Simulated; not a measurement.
# Reflectivity of HfC

HfC, cubic, space group Fm3̄m (No. 225), with a = 4.650 Å. The response was computed with PBE, for independent particles, on a mesh of 18 × 18 × 18 k-points. The carriers enter as a Drude term with a damping of 0.10 eV, which is set by hand.

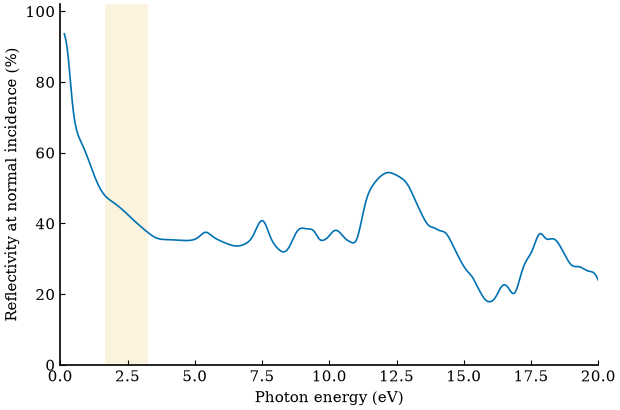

At 0.5 eV the metal reflects 71 % of the light. Within the visible range (shaded) the value runs between 37 and 48 %. Reflectivity falls under one half at 1.5 eV. The carriers alone would have a plasma energy of 3.6 eV; transitions between bands shape the curve as well.

Local fields are left out. Spin–orbit coupling, sizeable for Hf, isn't included.

Run time: 12 s on 4 threads of Intel Xeon Platinum 8488C (Sapphire Rapids), shared host (SCF and optical response, PBE, HfC, 2 atoms, k-mesh 11×11×11, cutoff 420 eV, dense mesh 18×18×18).
